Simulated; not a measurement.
Single-point calculation of W3N4

W3N4 (Pm-3m, 7 atoms in the cell), computed with DFT PBE, scalar-relativistic, plane waves, PAW, no spin polarisation.

The structure derives from an entry of the Crystallography Open Database. Figures and captions count atoms from 1; the log counts them from 0 in places.

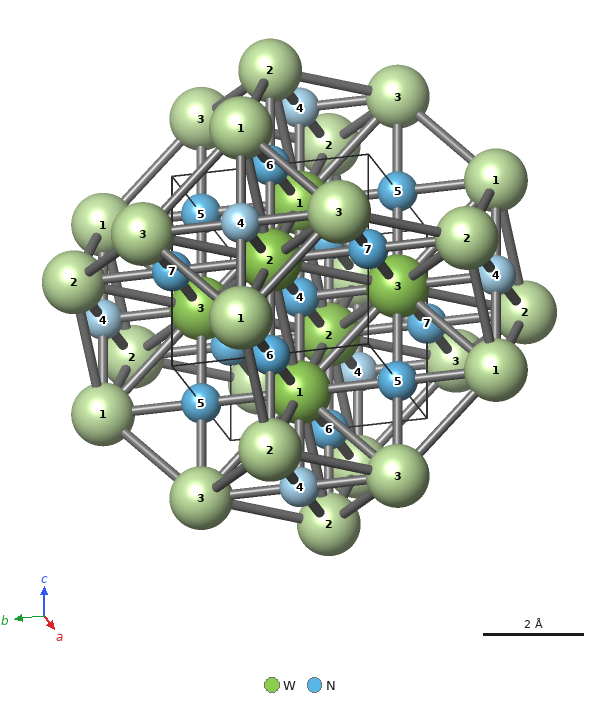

The structure as given in the input (ball-and-stick view of the cell of the calculation, seen at an oblique angle; neighbours outside the cell are drawn fainter; atoms are numbered from 1 in the order of the input). An atom can appear more than once, as a periodic image. Near neighbours in the periodic cell (some may lie outside the picture): W has 6 N at 2.06 Å and 8 W at 2.91 Å; N has 6 W at 2.06 Å; N has 4 W at 2.06 Å.

### Key numbers

| quantity | value |
| --- | --- |
| outcome | converged |
| space group (tolerance 0.01 Å) | Pm-3m (221) |
| electrons treated | 62 |
| free energy | −32690.0259 eV |
| Fermi energy | 20.714 eV |
| gap on the k-point mesh | none (metallic) |
| pressure | 28.57 GPa |
| largest force (length of the vector) | under 0.001 eV/Å |
| hardware | 4 threads of Intel Xeon (Granite Rapids), 32 GiB of memory available, shared host |
| peak memory | 0.39 GiB |

### Remarks

Spin–orbit coupling is left out, which matters for W. The cell is under a pressure of 29 GPa at this level, so it is not at its equilibrium volume.

### Input
```yaml
crystal:
  lattice:
    - [4.122, 0.0, 0.0]
    - [0.0, 4.122, 0.0]
    - [0.0, 0.0, 4.122]
  atoms:
    - { symbol: W, position: [0.5, 0.5, 0.0] }
    - { symbol: W, position: [0.0, 0.5, 0.5] }
    - { symbol: W, position: [0.5, 0.0, 0.5] }
    - { symbol: "N", position: [0.5, 0.5, 0.5] }
    - { symbol: "N", position: [0.5, 0.0, 0.0] }
    - { symbol: "N", position: [0.0, 0.5, 0.0] }
    - { symbol: "N", position: [0.0, 0.0, 0.5] }
basis:
  ecutwfc: 420
kpoints:
  mp_grid: { grid: [4, 4, 4] }
hamiltonian:
  xc: pbe
scf:
  occupations: { method: gaussian, width: 0.1 }
output:
  forces: true
  stress: true
  eigenvalues: true
```

Launch command:
```bash
dft run input.yaml --threads 4 --pin off --max-ram 10240MiB --backend cpu --events-out ev --progress --plain --runs-dir out
```

### What the program printed
```
Engine: dft, x86_64-unknown-linux-gnu
Pseudopotentials: kind: paw
Pseudopotential: W, paw, valence charge 14, recommended cutoff 420 eV (normal), W.paw
Pseudopotential: N, paw, valence charge 5, recommended cutoff 420 eV (normal), N.paw
Functional definition: PBE
  parameter kappa = 0.804
  parameter beta = 0.06672455060314922
  exchange = pbe_x(kappa = kappa, mu = beta*pi^2/3)
  correlation = pbe_c(beta = beta)
Crystal: 7 atoms, lattice volume = 70.036 Å³
Basis set: ecut = 420 eV, 1357 PW (Γ), exchange–correlation on 60×60×60 points (8 copies of the dense FFT grid, shifted against one another)
Bands: 38, of which v1, the nominal top of the filled ones, is band 31 counted from 1 (30 counted from 0)
Symmetry: 48 space group operations
Space group: Pm-3m (ITA 221), of the structure as read, at distance tolerance 4.1e-5 Å
k-points: 10 of 64
Non-local potential: W, projectors of the file, l = 0: 3, l = 1: 2, l = 2: 2, l = 3: 1
Non-local potential: N, projectors of the file, l = 0: 2, l = 1: 2, l = 2: 1
PAW form: soft (Blöchl's): semilocal exchange-correlation on the pseudo side does not see the compensation charge
PAW one-centre angular grid: W, 590 points (default); XC on 64 Gauss nodes
PAW one-centre angular grid: N, 110 points (default); XC on 64 Gauss nodes
Initial density: superposition of atomic densities (neutral atoms: chi_scale 0, normalization atom), corrected by the library's trained network
Initial wavefunctions: pseudopotential atomic-orbital guess
Functional: x = pbe(κ = 0.804, μ = 0.2195149727645171), c = pbe(β = 0.06672455060314922)
SCF iter   1: F=—  HF=-32690.036418 eV  |F-HF|=—  |Δ(HF+E_count)|=         —  Δρ=1.10e-2  dr2=6.15e-2  ethr=1.77e-3  ⟨swp⟩=6.9  Hψ=1614  notcnv=0
preconditioner: auto → LDOS  [metal: Δε(μ)=0.065 eV  Ē_g=9.647 eV  σ=0.100 eV  W_gap=0.35  n_scr=26 (ndim 8)  ℏωp=27.4 eV  f_vac=0.017  D(μ)=6.08/eV (n_scr^D=80)  β→1.0]
SCF iter   2: F=—  HF=-32690.026872 eV  |F-HF|=—  |Δ(HF+E_count)|=   9.55e-3  Δρ=4.16e-3  dr2=6.41e-3  ethr=9.91e-5  ⟨swp⟩=2.6  Hψ=743  notcnv=0  defer=4
SCF iter   3: F=—  HF=-32690.025350 eV  |F-HF|=—  |Δ(HF+E_count)|=   1.52e-3  Δρ=7.82e-4  dr2=3.42e-4  ethr=1.03e-5  ⟨swp⟩=2.6  Hψ=695  notcnv=0  defer=4
SCF iter   4: F=—  HF=-32690.025360 eV  |F-HF|=—  |Δ(HF+E_count)|=   1.01e-5  Δρ=2.02e-4  dr2=2.52e-5  ethr=5.52e-7  ⟨swp⟩=2.3  Hψ=591  notcnv=0  defer=4
SCF iter   5: F=—  HF=-32690.025942 eV  |F-HF|=—  |Δ(HF+E_count)|=   5.81e-4  Δρ=4.43e-5  dr2=7.97e-7  ethr=4.06e-8  ⟨swp⟩=2.0  Hψ=569  notcnv=0  defer=4
SCF iter   6: F=-32690.025942 eV  HF=-32690.025942 eV  |F-HF|=1.05e-8  |Δ(HF+E_count)|=   6.87e-9  Δρ=6.40e-6  dr2=2.01e-8  ethr=1.61e-10  ⟨swp⟩=9.9  Hψ=1833  notcnv=0
SCF 1 converged in 6 iterations: F = -32690.025942 eV  dr2 = 2.01e-8
  greatest PAW one-centre occupation: 0.999 electrons in one spin orbital (limit 2), on the W atom at site 2 (counted from 0), in its partial waves of l = 0
SCF converged after 6 iterations
Free energy (F): -32690.025942 eV
Harris-Foulkes:  -32690.025942 eV  (|F-HF|=1.05e-8)
Internal energy: -32689.997545 eV  (E = F + TS)
E sigma→0 (E₀):  -32690.011743 eV
Entropy (-TS):   -0.028396 eV (-4.057 meV/atom)
Fermi energy:    20.714031 eV
--- Per-component energies (eV) ---
  E_band       = -209.164101
  E_kinetic    = 1899.610819
  E_local      = -2824.905539  (includes V_loc(G=0)·N_el)
  E_nonlocal   = 183.352200
  E_hartree    = 1007.918726
  E_xc         = -1047.098704
  E_vxc        = -1029.939894  (∫ρ·V_xc dr)
  E_paw        = -26198.011099  (= ΣΔE_a)
  E_vpaw       = -453.119888  (= ΣTr[D̂ρ^β])
  E_aug_tail   = 0.000267  (compensation charges beyond the density's cutoff)
  E_ewald      = -5710.864215
  E_smearing   = -0.028396  (= −TS)
  E_closure    = 0.000000  (closes the sum)
  Σ components = -32690.025942   (vs F -32690.025942, Δ=0.00e0)
--- Forces (eV/Å), atoms counted from 1 ---
  atom   1  W      0.00000000     0.00000000     0.00000000
  atom   2  W      0.00000000    -0.00000000     0.00000000
  atom   3  W      0.00000000     0.00000000     0.00000000
  atom   4  N     -0.00000000    -0.00000000     0.00000000
  atom   5  N      0.00000000     0.00000000    -0.00000000
  atom   6  N      0.00000000    -0.00000000     0.00000000
  atom   7  N      0.00000000     0.00000000     0.00000000
  max |Σ_I F_I| component: 4.30e-29 eV/Å
--- Stress (GPa, compression-positive) ---
       28.572134       0.000000       0.000000
        0.000000      28.572134       0.000000
        0.000000       0.000000      28.572134
  P = ⅓ Tr σ = 28.5721 GPa (285.721 kbar)
--- Band table (eV; the first three rows and the last of 10) ---
  k-point 0: bands = ["-55.1884", "-55.0983", "-55.0983", "-19.9717", "-19.9717", "-19.9717", "-19.3819", "-19.3819", "-19.3819", "-19.2323", "-19.2323", "-19.2323", "0.4001", "2.6852", "3.8008", "3.8008", "13.7688", "13.7688", "13.7688", "14.5928", "14.5928", "14.5928", "16.0115", "16.0115", "16.0115", "16.9017", "16.9017", "16.9017", "18.1635", "18.1635", "18.1635", "19.5762", "19.5762", "19.5762", "20.2107", "20.2107", "22.0295", "23.4306"]
  k-point 1: bands = ["-55.1769", "-55.1098", "-55.0983", "-19.9229", "-19.9229", "-19.8936", "-19.4018", "-19.4018", "-19.3935", "-19.3473", "-19.2641", "-19.2641", "0.8769", "3.0569", "3.8423", "4.2802", "12.2537", "13.4361", "13.4361", "13.8124", "14.0540", "14.0540", "14.6418", "14.7716", "16.5137", "16.5137", "17.1541", "17.1541", "17.2063", "17.9318", "17.9318", "19.1275", "20.3840", "21.1688", "21.1688", "22.6568", "22.8663", "22.8663"]
  k-point 2: bands = ["-55.1584", "-55.1283", "-55.0982", "-19.8635", "-19.8635", "-19.7552", "-19.5226", "-19.4398", "-19.4398", "-19.4052", "-19.2889", "-19.2889", "1.4432", "3.4315", "3.9403", "4.8675", "10.8848", "12.1600", "12.9247", "13.1646", "13.1646", "13.7832", "13.7832", "14.9815", "16.4345", "16.4345", "16.7035", "16.7035", "16.8369", "18.6701", "20.4672", "20.4672", "20.5174", "20.6591", "20.6591", "22.6002", "22.6002", "23.1219"]
  k-point 9: bands = ["-55.1281", "-55.1281", "-55.1281", "-20.4496", "-19.7946", "-19.7946", "-19.7946", "-19.3729", "-19.3729", "-19.1092", "-19.1092", "-19.1092", "3.6155", "5.6159", "5.6159", "5.6159", "9.1535", "9.1535", "9.1535", "11.3334", "12.2292", "12.2292", "12.2292", "12.4208", "12.4208", "12.4208", "17.4151", "17.4151", "21.7018", "21.7018", "21.7018", "22.2776", "22.2776", "22.2776", "23.2398", "23.2398", "23.4806", "26.1190"]
```

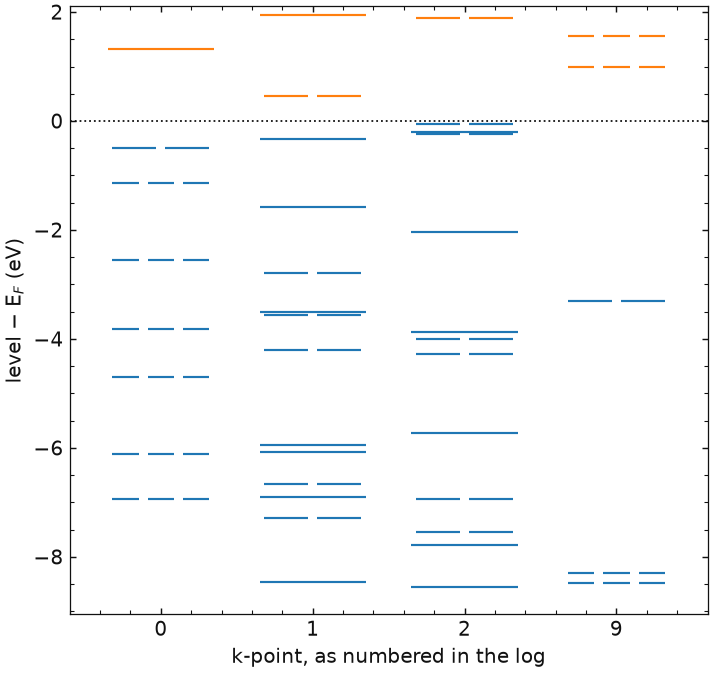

Kohn–Sham levels near the Fermi level (dotted) at the few k-points that the log prints; levels within 0.02 eV of each other stand side by side. The system is metallic on the full mesh.
